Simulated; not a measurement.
# B on CuO (001), part 2 of 4

The task, for CuO: prepare the clean (001) slab, then compare the adsorption sites of B.

DFT PBE, scalar-relativistic, plane waves, PAW. The steps go on from the part before.

## 4. Start: B, top (Cu)

Contents of input.yaml:

```yaml
crystal:
  lattice:
    - [2.9486966771, 0.0, 0.0]
    - [0.0129800001, 2.9486681083, 0.0]
    - [0.0, 0.0, 28.0148310884]
  atoms:
    - { symbol: O, position: [0.5057974922, 0.5057743909, 0.3034107175] }
    - { symbol: Cu, position: [0.0057978926, 0.5057978926, 0.3493804043] }
    - { symbol: O, position: [0.505798293, 0.5058213943, 0.3953500912] }
    - { symbol: Cu, position: [0.5058217947, 0.0058217947, 0.4413197781] }
    - { symbol: O, position: [0.5058405758, 0.5058224699, 0.4871920728] }
    - { symbol: Cu, position: [0.00584083, 0.5058328441, 0.5331834085] }
    - { symbol: O, position: [0.5058417503, 0.5058440763, 0.5794160252] }
    - { symbol: Cu, position: [0.5058468203, 0.0058437375, 0.6213778513] }
    - { symbol: B, position: [0.5058468203, 0.0058437375, 0.6984798689] }
basis:
  ecutwfc: 420
kpoints:
  mp_grid: { grid: [10, 10, 1] }
hamiltonian:
  xc: pbe
scf:
  occupations: { method: gaussian, width: 0.1 }
output:
  forces: true
  eigenvalues: true
  write_density: true
  write_potential: true
  elf: true
  volumetric_format: npy
relax:
  adjacent_minimum: "off"
  f_tol: 0.03
  max_steps: 70
  constraints: [{ sites: [0, 1, 2, 3] }]
efield:
  axis: 3
  dipole_correction: true
  ramp_width: 0.04
```

Command:

```console
> dft run input.yaml --threads 2 --pin off --max-ram 5120MiB --backend cpu --events-out ev --progress --plain --runs-dir out
```

Standard output:

```text
Warning: RAYON_NUM_THREADS=2 ignored (pool sized by the plan → 2); use --threads N
Engine: dft, aarch64-unknown-linux-gnu
Pseudopotentials: kind: paw
Pseudopotential: O, paw, valence charge 6, recommended cutoff 420 eV (normal), O.paw
Pseudopotential: Cu, paw, valence charge 19, recommended cutoff 420 eV (normal), Cu.paw
Pseudopotential: B, paw, valence charge 3, recommended cutoff 420 eV (normal), B.paw
Functional definition: PBE
  parameter kappa = 0.804
  parameter beta = 0.06672455060314922
  exchange = pbe_x(kappa = kappa, mu = beta*pi^2/3)
  correlation = pbe_c(beta = beta)
Crystal: 9 atoms, lattice volume = 243.581 Å³
Basis set: ecut = 420 eV, 4625 PW (Γ), exchange–correlation on 40×40×384 points (8 copies of the dense FFT grid, shifted against one another)
Bands: 62, of which v1, the nominal top of the filled ones, is band 52 counted from 1 (51 counted from 0)
Symmetry: 1 space group operations
Space group: P1 (ITA 1), of the structure as read, at distance tolerance 6.2e-5 Å
k-points: 52 of 100 (time reversal used)
Non-local potential: O, projectors of the file, l = 0: 2, l = 1: 2, l = 2: 1
Non-local potential: Cu, projectors of the file, l = 0: 3, l = 1: 2, l = 2: 3, l = 3: 1
Non-local potential: B, projectors of the file, l = 0: 2, l = 1: 2, l = 2: 1
PAW form: soft (Blöchl's): semilocal exchange-correlation on the pseudo side does not see the compensation charge
PAW one-centre angular grid: O, 110 points (default); XC on 64 Gauss nodes
PAW one-centre angular grid: Cu, 590 points (default); XC on 64 Gauss nodes
PAW one-centre angular grid: B, 110 points (default); XC on 64 Gauss nodes
Initial density: superposition of atomic densities (neutral atoms: chi_scale 0, normalization atom), corrected by the library's trained network
Initial wavefunctions: pseudopotential atomic-orbital guess
Functional: x = pbe(κ = 0.804, μ = 0.2195149727645171), c = pbe(β = 0.06672455060314922)
SCF iter   1: F=—  HF=-28914.936481 eV  |F-HF|=—  |Δ(HF+E_count)|=         —  Δρ=1.72e-2  dr2=5.20e0  ethr=1.77e-3  p=0.142 e·Å  D=1.05e-1 V/Å  ΔV_dip=-2.95 eV  dr2_dipole=2.45e0  V_vac-E_F(+/−)=5.50/8.44 eV  ⟨swp⟩=7.8  Hψ=13719  notcnv=0  defer=37
efield: sawtooth ramp at fractional position 0.9809 (placed from the atoms, in the widest stretch of the axis that holds none; the zero of the levels goes with the place), width 0.0400; the density the first Hamiltonian is built on has a dipole p = 0.142 e·Å; the dipole correction subtracts the counter field D = 1.05e-1 V/Å, which shifts the + side's vacuum level by -2.95 eV against the − side's; the planar-averaged density in the ramp window peaks in size at 1.2e-5 e/Å³
preconditioner: auto → LDOS  [metal: Δε(μ)=0.015 eV  Ē_g=8.787 eV  σ=0.100 eV  W_gap=0.08  n_scr=56 (ndim 8)  ℏωp=20.0 eV  f_vac=0.524  D(μ)=7.32/eV (n_scr^D=56)  β→1.0]
SCF iter   2: F=—  HF=-28914.871972 eV  |F-HF|=—  |Δ(HF+E_count)|=   6.45e-2  Δρ=5.95e-3  dr2=1.46e-1  ethr=1.77e-3  p=0.140 e·Å  D=1.04e-1 V/Å  ΔV_dip=-2.91 eV  dr2_dipole=4.37e-2  V_vac-E_F(+/−)=5.57/8.49 eV  ⟨swp⟩=2.1  Hψ=4075  notcnv=0  defer=115
SCF iter   3: F=—  HF=-28914.893313 eV  |F-HF|=—  |Δ(HF+E_count)|=   2.13e-2  Δρ=3.03e-3  dr2=3.39e-2  ethr=1.42e-4  p=0.142 e·Å  D=1.05e-1 V/Å  ΔV_dip=-2.95 eV  dr2_dipole=4.53e-6  V_vac-E_F(+/−)=5.56/8.51 eV  ⟨swp⟩=2.0  Hψ=3441  notcnv=0  defer=118
SCF iter   4: F=—  HF=-28914.894079 eV  |F-HF|=—  |Δ(HF+E_count)|=   7.65e-4  Δρ=1.44e-3  dr2=6.64e-3  ethr=3.29e-5  p=0.140 e·Å  D=1.04e-1 V/Å  ΔV_dip=-2.92 eV  dr2_dipole=1.91e-4  V_vac-E_F(+/−)=5.57/8.49 eV  ⟨swp⟩=1.3  Hψ=3138  notcnv=0  defer=118
SCF iter   5: F=—  HF=-28914.894461 eV  |F-HF|=—  |Δ(HF+E_count)|=   3.83e-4  Δρ=5.32e-4  dr2=9.11e-4  ethr=6.44e-6  p=0.140 e·Å  D=1.04e-1 V/Å  ΔV_dip=-2.91 eV  dr2_dipole=7.65e-5  V_vac-E_F(+/−)=5.58/8.49 eV  ⟨swp⟩=1.2  Hψ=3135  notcnv=0  defer=118
SCF iter   6: F=—  HF=-28914.894729 eV  |F-HF|=—  |Δ(HF+E_count)|=   2.67e-4  Δρ=4.60e-4  dr2=5.15e-4  ethr=8.85e-7  p=0.139 e·Å  D=1.04e-1 V/Å  ΔV_dip=-2.90 eV  dr2_dipole=9.51e-6  V_vac-E_F(+/−)=5.59/8.49 eV  ⟨swp⟩=2.1  Hψ=4514  notcnv=0  defer=118
SCF iter   7: F=—  HF=-28914.894693 eV  |F-HF|=—  |Δ(HF+E_count)|=   3.59e-5  Δρ=1.28e-4  dr2=8.42e-5  ethr=5.00e-7  p=0.139 e·Å  D=1.03e-1 V/Å  ΔV_dip=-2.90 eV  dr2_dipole=1.51e-5  V_vac-E_F(+/−)=5.59/8.49 eV  ⟨swp⟩=2.0  Hψ=3594  notcnv=0  defer=118
SCF iter   8: F=-28914.894712 eV  HF=-28914.894723 eV  |F-HF|=1.06e-5  |Δ(HF+E_count)|=   3.03e-5  Δρ=6.75e-5  dr2=1.37e-5  ethr=2.18e-8  p=0.139 e·Å  D=1.03e-1 V/Å  ΔV_dip=-2.90 eV  dr2_dipole=3.05e-6  V_vac-E_F(+/−)=5.59/8.49 eV  ⟨swp⟩=21.6  Hψ=34223  notcnv=0
SCF 1 converged in 8 iterations: F = -28914.894712 eV  dr2 = 1.37e-5
relax step   1: F+E_penalty+E_count = -28914.89471247 eV  Δ(F+E_penalty+E_count) = +0.000e0 eV  max|allowed force component| = 2.093e0 eV/Å  Δτ_max = 0.0000 Å  (8 SCF iters, dr2 threshold 2.25e-5 eV, accepted)
[... 12 lines left out ...]
relax step   2: F+E_penalty+E_count = -28915.06459697 eV  Δ(F+E_penalty+E_count) = -1.699e-1 eV  max|allowed force component| = 1.766e0 eV/Å  Δτ_max = 0.1005 Å  (6 SCF iters, dr2 threshold 1.00e-4 eV, accepted)
[... 12 lines left out ...]
relax step   3: F+E_penalty+E_count = -28915.08131328 eV  Δ(F+E_penalty+E_count) = -1.672e-2 eV  max|allowed force component| = 2.221e0 eV/Å  Δτ_max = 0.1948 Å  (8 SCF iters, dr2 threshold 1.00e-4 eV, accepted)
[... 12 lines left out ...]
relax step   4: F+E_penalty+E_count = -28915.21657055 eV  Δ(F+E_penalty+E_count) = -1.353e-1 eV  max|allowed force component| = 1.815e-1 eV/Å  Δτ_max = 0.1049 Å  (8 SCF iters, dr2 threshold 1.00e-4 eV, accepted)
[... 15 lines left out ...]
relax step   5: F+E_penalty+E_count = -28915.21775054 eV  Δ(F+E_penalty+E_count) = -1.180e-3 eV  max|allowed force component| = 3.435e-3 eV/Å  Δτ_max = 0.0109 Å  (10 SCF iters, dr2 threshold 2.06e-6 eV, accepted)
[... 7 lines left out ...]
relax step   6: F+E_penalty+E_count = -28915.21775051 eV  Δ(F+E_penalty+E_count) = +2.242e-8 eV  max|allowed force component| = 3.454e-3 eV/Å  Δτ_max = 0.0000 Å  (3 SCF iters, accepted)
WARN: The output density's exchange-correlation potential varies sharply where the density is thin. Do not read a vacuum level from v_tot or v_xc, or from such a field of the output density. On a cell that repeats whose density bears no net charge and no dipole along the vacuum's axis use v_es (v_loc + v_h of the components); under efield.dipole_correction with no amplitude use v_es + v_field, which holds any external_charges[].barrier, or the levels of the report's work_function block, which leave it out; under a non-zero efield.amplitude the vacuum is tilted and has no level; on a cell that repeats and bears such a dipole with no correction it is tilted too, and efield.dipole_correction with no amplitude gives each side of its ramp a level where efield: is served; in a cell that repeats whose density bears a net charge (total_charge, or a fill off its count) it is curved and has none; of a slab under crystal.periodic whose density bears no net charge use v_es, which has a level on each side, short of where the two are joined; of another it falls or rises all the way out and has none; of a slab beside external_charges read slab_vacuum_level instead, which it has where they leave it neutral. The grid or the basis barely resolves most such structure, and the values can differ between equally converged runs; as a rule a tighter scf.convergence.dr2_threshold does not remove it. Where the density itself ripples (under the LDA too) a higher basis.ecutwfc lessens it. The files hold the spikes' plane waves up to the density's cutoff. Files: v_tot_of_output_density and the like, and their columns of v_z.tsv (output.write_potential); v_xc_of_output_density and the like, and their columns of v_comp_z.tsv (output.write_potential_components). Measured: with its Gaussian average of σ = 0.25 Å subtracted twice, the exchange-correlation potential is over 0.1 eV at 5 of the grid points where the equally averaged density (valence and model cores) is under 1e-3 e/Å³, and 0.161 eV at the most among them, at an averaged density of 9.7e-8 e/Å³. The input density's (outcome.potential() and, of a run that writes arrays, v_tot and v_xc) is over 0.1 eV, so measured, at 6 points of its own thin density, 0.105 eV at the most. See output.write_potential in the manual, Limitations
SCF converged after 3 iterations
Free energy (F): -28915.217751 eV
Harris-Foulkes:  -28915.217751 eV  (|F-HF|=2.16e-8)
Internal energy: -28915.177455 eV  (E = F + TS)
E sigma→0 (E₀):  -28915.197603 eV
Entropy (-TS):   -0.040296 eV (-4.477 meV/atom)
Fermi energy:    -0.020476 eV
Dipole field:    D = 0.101736 V/Å  (p = 0.136949 e·Å, saw-weighted, corrected)
Work function:   Φ+ = 5.6396 eV   Φ− = 8.4898 eV
Levels:          The Fermi level and band energies are counted from a zero that moves with the ramp; work functions are not
--- Per-component energies (eV) ---
  E_band       = -2936.281452
  E_kinetic    = 1910.279200
  E_local      = -218996.056223  (includes V_loc(G=0)·N_el)
  E_nonlocal   = 1759.827720
  E_hartree    = 107583.924802
  E_xc         = -671.861507
  E_vxc        = -858.658954  (∫ρ·V_xc dr)
  E_paw        = -7346.902637  (= ΣΔE_a)
  E_vpaw       = -1924.974424  (= ΣTr[D̂ρ^β])
  E_aug_tail   = 0.010921  (compensation charges beyond the density's cutoff)
  E_efield     = 0.006966  (sawtooth field / dipole correction)
  E_vefield    = 5.452237  (∫n·V_field dr)
  E_ewald      = 86845.593304
  E_smearing   = -0.040296  (= −TS)
  E_closure    = -0.000000  (closes the sum)
  Σ components = -28915.217751   (vs F -28915.217751, Δ=0.00e0)
--- Forces (eV/Å), atoms counted from 1 ---
  atom   1  O     -0.00000463     0.00007779     2.18566132
  atom   2  Cu     0.00001360    -0.00001604    -1.95763019
  atom   3  O      0.00003353    -0.00006850    -0.17185664
  atom   4  Cu    -0.00003654     0.00001322    -0.05463379
  atom   5  O     -0.00000065     0.00000703     0.00000050
  atom   6  Cu    -0.00000088    -0.00000567    -0.00040902
  atom   7  O     -0.00000160     0.00000212     0.00033639
  atom   8  Cu    -0.00001614    -0.00004489    -0.00345442
  atom   9  B      0.00001320     0.00004067     0.00194427
  max |Σ_I F_I| component: 4.16e-5 eV/Å
--- Band table (eV; the first three rows and the last of 52) ---
  k-point 0: bands = ["-112.9306", "-112.8249", "-112.7000", "-112.6959", "-70.5060", "-70.5035", "-70.4615", "-70.2159", "-70.1984", "-70.1781", "-70.1529", "-70.0433", "-70.0217", "-69.8579", "-69.8565", "-69.7949", "-19.5742", "-19.0835", "-18.5769", "-16.8304", "-7.9518", "-7.3890", "-6.1317", "-5.3898", "-5.3848", "-5.1894", "-4.5880", "-4.5264", "-3.6964", "-3.6923", "-3.6054", "-3.5010", "-3.2824", "-3.1576", "-3.1262", "-2.8537", "-2.5939", "-2.5204", "-2.5181", "-2.3606", "-2.3140", "-2.2919", "-2.2756", "-2.2349", "-2.1197", "-2.0298", "-1.6477", "-1.4760", "-0.8425", "-0.7244", "-0.1414", "0.4565", "0.5384", "0.8792", "2.1141", "3.2496", "4.3295", "4.3613", "4.4996", "5.3506", "6.3603", "6.7247"]
[... 3 lines left out ...]
--- Relaxed structure (6 steps of the walk, 6 accepted, 0 SCFs on fresh bases) ---
  F+E_penalty+E_count = -28915.21775051 eV   max|allowed force component| = 3.454e-3 eV/Å
  atoms:
    - { symbol: O, position: [0.5057974922000001, 0.5057743909000001, 0.3034107174999999] }
    - { symbol: Cu, position: [0.0057978926, 0.5057978926000001, 0.3493804043] }
    - { symbol: O, position: [0.5057982930000001, 0.5058213943000001, 0.3953500911999999] }
    - { symbol: Cu, position: [0.5058217947, 0.005821794700000001, 0.4413197781] }
    - { symbol: O, position: [0.5058417087162315, 0.505822700891077, 0.48709050375616203] }
    - { symbol: Cu, position: [0.005842069067083979, 0.5058303093088246, 0.5331260122804854] }
    - { symbol: O, position: [0.5058428300440733, 0.5058353036929136, 0.5780546297747018] }
    - { symbol: Cu, position: [0.5058461894165542, 0.0058349692774489785, 0.62516654784518] }
    - { symbol: B, position: [0.505855567156, 0.005859009291564887, 0.6916567460624927] }
```

It took 6.1 min on 2 threads of Arm Neoverse V1, shared host; peak memory 0.9 GiB.

Relaxation path:

| step | energy from step 1 (eV/cell) | largest force component (eV/Å) |
| --- | --- | --- |
| 1 | 0.0000 | 2.0931 |
| 2 | -0.1699 | 1.7659 |
| 3 | -0.1866 | 2.2210 |
| 4 | -0.3219 | 0.1815 |
| 5 | -0.3230 | 0.0034 |
| 6 | -0.3230 | 0.0035 |

Step 1 is the start.

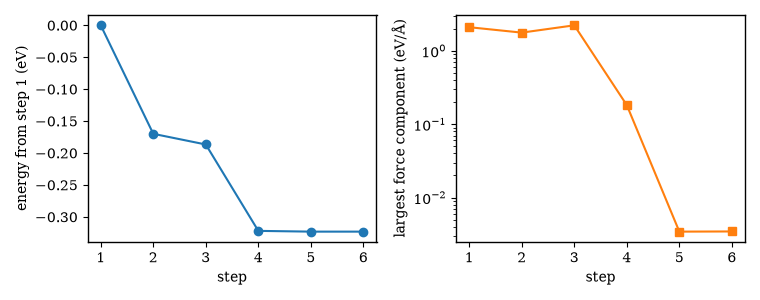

Energy and largest force along the relaxation.

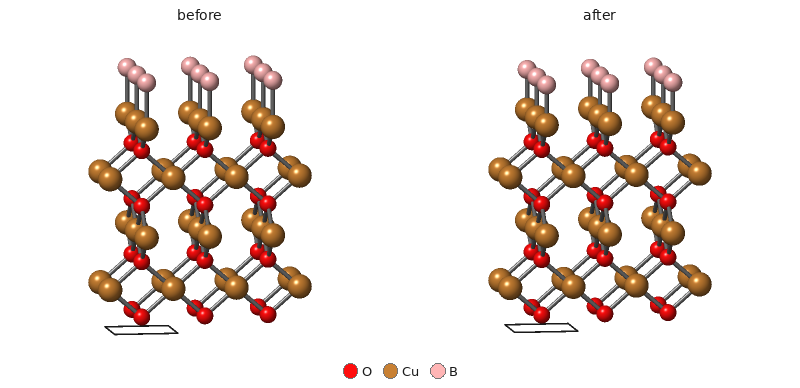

Before and after, at one scale.

This gives work function 5.64 eV (top face), 8.49 eV (bottom face); dipole along +c 0.137 e·Å per cell.

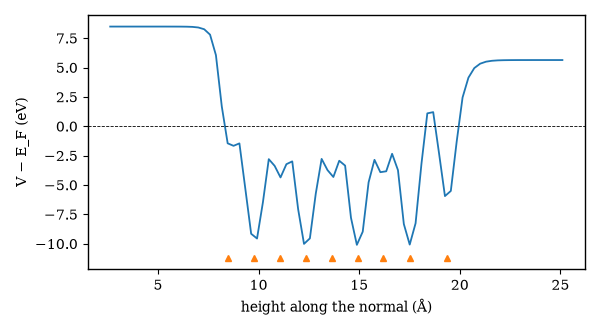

Plane-averaged electrostatic potential energy of an electron across the slab, counted from the Fermi level; triangles mark the atomic planes. The flat parts are the vacuum levels.

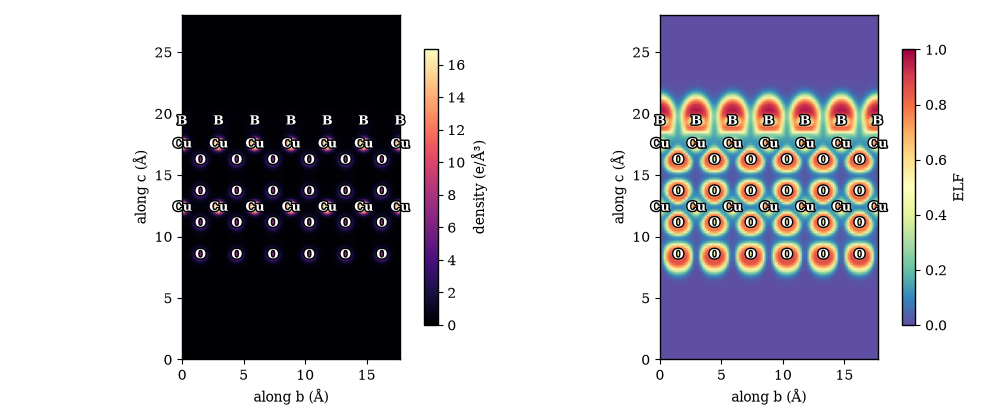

Density (left) and ELF (right) in a lattice plane of the grid's cell (edges 2.95 and 28.01 Å, at 0.506 of the third edge), which holds O and Cu and B. Only atoms in the plane are labelled; the density scale stops at 16.93 e/Å³. Both are smooth fields of the valence electrons: close to the nuclei they are not physical.

The highest ELF values outside the cores: 0.97 beside B, off the lines to its neighbours, 0.9 Å from B; 0.87 beside O, off the lines to its neighbours, 0.6 Å from O; 0.85 in the shell around O, 0.6 Å from O.

(Continued in part 3 of 4.)
